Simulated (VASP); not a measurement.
# HfS₂: density of states

HfS₂ (space group P3̄m1, No. 164), with a = 3.590 Å and c = 5.925 Å. Computed with PBEsol in VASP (11 × 11 × 6 k-points). The cell was relaxed with PBEsol. Zero is the top of the valence band.

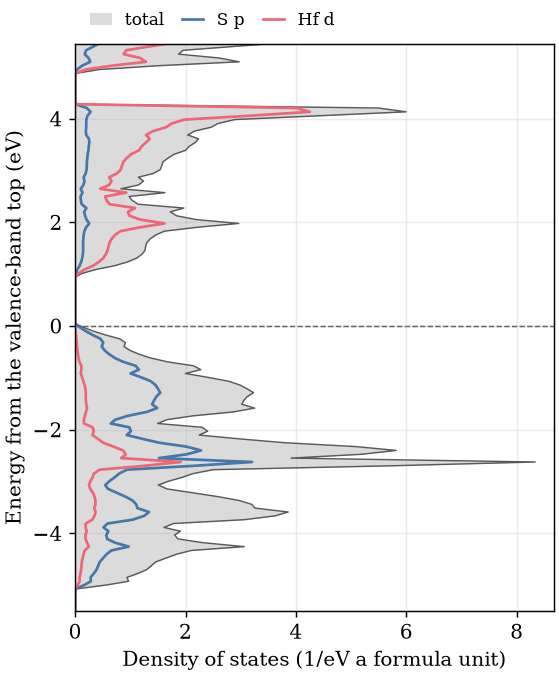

A gap of 0.96 eV parts the filled from the empty states on this mesh. A run along a band path gives 0.94 eV. From about −5.0 eV up to zero the filled states follow one another without a break and hold 12 electrons a formula unit; taken together they are mainly S p (about 40 %). The run's other 10 electrons a formula unit lie deeper. In the first eV above the gap the states are mainly Hf d (about 50 %). Gaps from PBEsol tend to be too small. The curves by orbital and the shares of the total count only what lies inside spheres round the atoms; the rest lies between them. Spin–orbit coupling is left out.

Measured cost: 41 s on 2 MPI ranks of Intel Xeon Platinum 8375C at 2.90GHz (Ice Lake), shared host (VASP, SCF and DOS, PBEsol, HfS2, 3 atoms, k-mesh 11×11×6, cutoff 400 eV).
